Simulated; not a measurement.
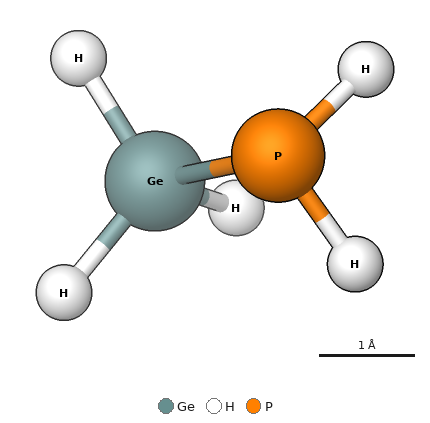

*The starting structure (ball-and-stick view, seen at a tilt). Sticks mark near contacts.*

# Run report: GePH5, geometry relaxation

System: GePH5.
Method: RKS PBE0-D4/def2-TZVP.

Figures and captions count atoms from 1; the log counts them from 0 in places.

## Log
```
Functional definition: PBE0
  name "PBE0"
  cite "Adamo & Barone, J. Chem. Phys. 110, 6158 (1999) doi:10.1063/1.478522"
  cite "Perdew, Burke & Ernzerhof, Phys. Rev. Lett. 77, 3865 (1996) doi:10.1103/PhysRevLett.77.3865"
  parent pbe
  parameter a = 0.25
  parameter kappa = 0.804
  parameter beta = 0.06672455060314922
  exchange = (1 - a)*pbe_x(kappa = kappa, mu = beta*pi^2/3) + a*exact_x
  correlation = pbe_c(beta = beta)
903 factors; their error is unknown
mean field evaluation 1: about -65877.0356 eV, gradient 1.9e1 eV
mean field evaluation 2: about -65877.2373 eV, gradient 1.8e1 eV
mean field evaluation 4: about -65877.5853 eV, gradient 6.6e-1 eV
mean field evaluation 8: about -65877.8644 eV, gradient 1.9e-2 eV
mean field -65877.86437060 eV, -2420.9668619994 hartree, gradient 6.5e-5 eV, S^2 0.000000; 0 other end points of the search recorded, 0 dependent functions left out
the calculation of the forces begins
reference -65877.86440017 eV, -2420.9668630858 hartree; 26, 26 occupied and 89, 89 virtual orbitals, 903 factors
relax step   1: F+E_penalty+E_count = -65877.96482192 eV  Δ(F+E_penalty+E_count) = +0.000e0 eV  max|allowed force component| = 2.633e-1 eV/Å  Δτ_max = 0.0000 Å  (22 SCF iters, accepted)
these checks for a lower state are left out or cut short: starts, cluster_reference, orbital_swaps, neighbouring_geometries, increment
903 factors; their error is unknown
mean field evaluation 16: about -65877.8647 eV, gradient 1.2e-1 eV
mean field -65877.86476738 eV, -2420.9668765807 hartree, gradient 2.5e-5 eV, S^2 0.000000; 0 other end points of the search recorded, 0 dependent functions left out
the calculation of the forces begins
reference -65877.86479648 eV, -2420.9668776502 hartree; 26, 26 occupied and 89, 89 virtual orbitals, 903 factors
relax step   2: F+E_penalty+E_count = -65877.96544752 eV  Δ(F+E_penalty+E_count) = -6.256e-4 eV  max|allowed force component| = 1.741e-1 eV/Å  Δτ_max = 0.0514 Å  (25 SCF iters, accepted)
these checks for a lower state are left out or cut short: starts, cluster_reference, orbital_swaps, neighbouring_geometries, increment
903 factors; their error is unknown
mean field -65877.87292895 eV, -2420.9671765127 hartree, gradient 2.3e-5 eV, S^2 0.000000; 0 other end points of the search recorded, 0 dependent functions left out
the calculation of the forces begins
reference -65877.87295825 eV, -2420.9671775896 hartree; 26, 26 occupied and 89, 89 virtual orbitals, 903 factors
relax step   3: F+E_penalty+E_count = -65877.97344254 eV  Δ(F+E_penalty+E_count) = -7.995e-3 eV  max|allowed force component| = 1.239e-2 eV/Å  Δτ_max = 0.0267 Å  (26 SCF iters, accepted)
these checks for a lower state are left out or cut short: starts, cluster_reference, orbital_swaps, neighbouring_geometries, increment
903 factors; their error is unknown
mean field evaluation 32: about -65877.8730 eV, gradient 1.4e-4 eV
mean field -65877.87297311 eV, -2420.9671781356 hartree, gradient 2.2e-5 eV, S^2 0.000000; 0 other end points of the search recorded, 0 dependent functions left out
the calculation of the forces begins
reference -65877.87300237 eV, -2420.9671792111 hartree; 26, 26 occupied and 89, 89 virtual orbitals, 903 factors
relax step   4: F+E_penalty+E_count = -65877.97355197 eV  Δ(F+E_penalty+E_count) = -1.094e-4 eV  max|allowed force component| = 3.630e-2 eV/Å  Δτ_max = 0.0111 Å  (27 SCF iters, accepted)
these checks for a lower state are left out or cut short: starts, cluster_reference, orbital_swaps, neighbouring_geometries, increment
903 factors; their error is unknown
mean field -65877.87306873 eV, -2420.9671816498 hartree, gradient 2.4e-5 eV, S^2 0.000000; 0 other end points of the search recorded, 0 dependent functions left out
the calculation of the forces begins
reference -65877.87309799 eV, -2420.9671827250 hartree; 26, 26 occupied and 89, 89 virtual orbitals, 903 factors
relax step   5: F+E_penalty+E_count = -65877.97362777 eV  Δ(F+E_penalty+E_count) = -7.580e-5 eV  max|allowed force component| = 1.101e-2 eV/Å  Δτ_max = 0.0022 Å  (21 SCF iters, accepted)
these checks for a lower state are left out or cut short: starts, cluster_reference, orbital_swaps, neighbouring_geometries, increment
903 factors; their error is unknown
mean field -65877.87307695 eV, -2420.9671819518 hartree, gradient 1.3e-5 eV, S^2 0.000000; 0 other end points of the search recorded, 0 dependent functions left out
the calculation of the forces begins
reference -65877.87310620 eV, -2420.9671830267 hartree; 26, 26 occupied and 89, 89 virtual orbitals, 903 factors
relax step   6: F+E_penalty+E_count = -65877.97363578 eV  Δ(F+E_penalty+E_count) = -8.013e-6 eV  max|allowed force component| = 1.970e-3 eV/Å  Δτ_max = 0.0021 Å  (20 SCF iters, accepted)
```

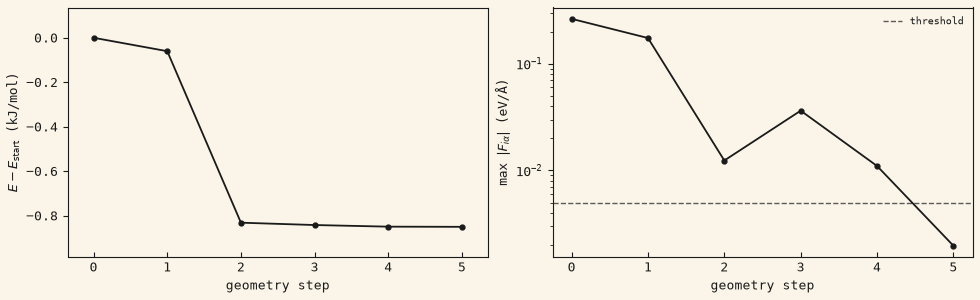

*Progress of the relaxation, step by step (the first geometry is step 0 here and step 1 in the log).*

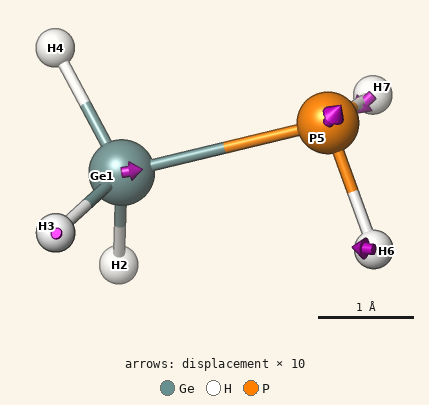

*The starting structure with the displacements as pink arrows, magnified 10 times (ball-and-stick view, seen at a tilt). The two geometries are laid on each other by the best rigid fit.*

Over 5 geometry steps the energy falls by 0.85 kJ/mol. The largest force component goes from 0.26 to 0.002 eV/Å. The largest move after the best rigid fit is that of P5, 0.031 Å. By element the largest moves are P 0.031 Å, H 0.030 Å, Ge 0.023 Å. Among the angles that change: Ge1–P5–H6 96.1° → 93.7°. (Atoms are counted from 1 in the order of the input.)

```
903 factors; their error is unknown
mean field -65877.87307695 eV, -2420.9671819518 hartree, gradient 1.3e-5 eV, S^2 0.000000; 1 other end points of the search recorded, 0 dependent functions left out
the calculation of the forces begins
reference -65877.87310620 eV, -2420.9671830267 hartree; 26, 26 occupied and 89, 89 virtual orbitals, 903 factors
Total energy: -65877.97366503 eV, -2420.9708784955 hartree
Atom 0 at    -1.398815    -0.701596    -0.068714 Å, force    -0.000426    -0.000184    -0.000080 eV/Å
Atom 1 at    -1.811524    -1.980804     0.678268 Å, force     0.000162    -0.000041    -0.000046 eV/Å
Atom 2 at    -2.322223     0.451345     0.355861 Å, force    -0.000063     0.000000    -0.000014 eV/Å
Atom 3 at    -1.546109    -0.930222    -1.581410 Å, force    -0.000215     0.000127    -0.000087 eV/Å
Atom 4 at     0.792738    -0.064459     0.354570 Å, force     0.000982    -0.001407     0.001292 eV/Å
Atom 5 at     0.670164    -0.238479     1.759324 Å, force     0.000321    -0.000100    -0.001970 eV/Å
Atom 6 at     1.308905    -1.373783     0.159927 Å, force    -0.000762     0.001606     0.000904 eV/Å
Dipole moment:    -0.050114    -0.119322     0.064734 e Å
```

## Trajectory as extended XYZ (Å, eV, eV/Å), 6 frames, from step=1 to step=6
```
7
Properties=species:S:1:pos:R:3:forces:R:3 step=1 energy=-65877.96482
Ge   -1.4212   -0.7046   -0.0746    0.1734  -0.0648   0.1144
H    -1.8190   -1.9818    0.6798   -0.0829  -0.0222  -0.0177
H    -2.3243    0.4596    0.3534   -0.0354   0.0070  -0.0058
H    -1.5428   -0.9301   -1.5874   -0.0296  -0.0038  -0.0219
P     0.7725   -0.0860    0.3645    0.0977   0.2633  -0.1505
H     0.6910   -0.2269    1.7723   -0.0578  -0.0962   0.0329
H     1.3369   -1.3682    0.1500   -0.0654  -0.0833   0.0487
7
Properties=species:S:1:pos:R:3:forces:R:3 step=2 energy=-65877.96545
Ge   -1.3861   -0.7135   -0.0545   -0.0615   0.1180  -0.1074
H    -1.8401   -1.9889    0.6759    0.0931   0.0083   0.0308
H    -2.3001    0.4484    0.3617   -0.0462   0.0119   0.0090
H    -1.5237   -0.9330   -1.5684   -0.0280  -0.0181  -0.0337
P     0.8002   -0.0462    0.3474   -0.1256  -0.1741   0.0692
H     0.6531   -0.2392    1.7477    0.0823   0.0296   0.0204
H     1.2899   -1.3656    0.1480    0.0860   0.0243   0.0117
7
Properties=species:S:1:pos:R:3:forces:R:3 step=3 energy=-65877.97344
Ge   -1.4014   -0.7053   -0.0664    0.0124   0.0091  -0.0013
H    -1.8250   -1.9827    0.6776    0.0123   0.0026   0.0026
H    -2.3199    0.4525    0.3543   -0.0092   0.0010   0.0014
H    -1.5417   -0.9317   -1.5797   -0.0065  -0.0034  -0.0057
P     0.7896   -0.0635    0.3553    0.0022  -0.0073   0.0044
H     0.6764   -0.2389    1.7606   -0.0049  -0.0020  -0.0024
H     1.3151   -1.3684    0.1562   -0.0062   0.0000   0.0009
7
Properties=species:S:1:pos:R:3:forces:R:3 step=4 energy=-65877.97355
Ge   -1.3981   -0.7018   -0.0677   -0.0333  -0.0140  -0.0041
H    -1.8143   -1.9801    0.6787    0.0020  -0.0014   0.0015
H    -2.3221    0.4514    0.3542   -0.0011   0.0046   0.0028
H    -1.5445   -0.9309   -1.5802    0.0009  -0.0009  -0.0053
P     0.7901   -0.0650    0.3553    0.0363   0.0228  -0.0004
H     0.6718   -0.2397    1.7599   -0.0032  -0.0035   0.0046
H     1.3103   -1.3718    0.1576   -0.0016  -0.0076   0.0010
7
Properties=species:S:1:pos:R:3:forces:R:3 step=5 energy=-65877.97363
Ge   -1.3987   -0.7017   -0.0683   -0.0110  -0.0023  -0.0028
H    -1.8128   -1.9807    0.6790    0.0026   0.0043  -0.0024
H    -2.3223    0.4519    0.3552    0.0030  -0.0043  -0.0017
H    -1.5451   -0.9311   -1.5813   -0.0001   0.0011   0.0053
P     0.7921   -0.0642    0.3552    0.0064   0.0011   0.0012
H     0.6706   -0.2396    1.7598    0.0005  -0.0014  -0.0022
H     1.3095   -1.3727    0.1582   -0.0014   0.0014   0.0024
7
Properties=species:S:1:pos:R:3:forces:R:3 step=6 energy=-65877.97364
Ge   -1.3988   -0.7016   -0.0687   -0.0004  -0.0002  -0.0001
H    -1.8115   -1.9808    0.6783    0.0002   0.0000   0.0000
H    -2.3222    0.4513    0.3559   -0.0001   0.0000   0.0000
H    -1.5461   -0.9302   -1.5814   -0.0002   0.0001  -0.0001
P     0.7927   -0.0645    0.3546    0.0010  -0.0014   0.0013
H     0.6702   -0.2385    1.7593    0.0003  -0.0001  -0.0020
H     1.3089   -1.3738    0.1599   -0.0008   0.0016   0.0009
```

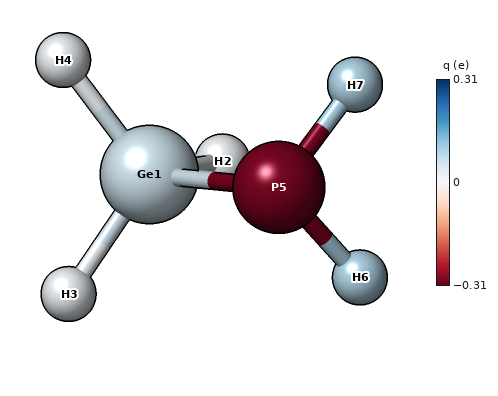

*Mulliken charges, as the colour of each atom (ball-and-stick view, seen at a tilt; atoms are numbered from 1 in the order of the input; Mulliken charges depend strongly on the basis).*

By element: Ge +0.06, H +0.01 to +0.09 and P −0.29 e.

This output came from the following input.

## Input
```yaml
crystal:
  periodic: [false, false, false]
  atoms:
    - {symbol: Ge, position_ang: [-1.421196, -0.704615, -0.074640]}
    - {symbol: H, position_ang: [-1.818961, -1.981785, 0.679770]}
    - {symbol: H, position_ang: [-2.324261, 0.459614, 0.353402]}
    - {symbol: H, position_ang: [-1.542820, -0.930090, -1.587447]}
    - {symbol: P, position_ang: [0.772464, -0.085959, 0.364513]}
    - {symbol: H, position_ang: [0.690981, -0.226949, 1.772274]}
    - {symbol: H, position_ang: [1.336928, -1.368215, 0.149954]}
basis:
  gaussian: {orbitals: def2-TZVP}
hamiltonian: {xc: pbe0, dispersion: d4}
relax: {f_tol: 0.005, max_steps: 200}
```

Launched with:
```bash
dft run in.yaml --threads 8 --pin off --events-out ev --progress --plain --max-ram 19148MiB
```

## Summary

```csv
quantity,value
outcome,converged
total energy,−65877.9737 eV
mean-field energy,−65877.8731 eV
dispersion energy,−0.1006 eV
SCF solution under orbital rotations,stable
largest force (length of the vector) at the end,0.002 eV/Å
dipole moment,0.70 D
hardware,"8 threads of Intel Xeon, 31 GiB of memory available, shared host"
wall time,2.6 s (CPU time 14 s)
peak memory,0.48 GiB
```
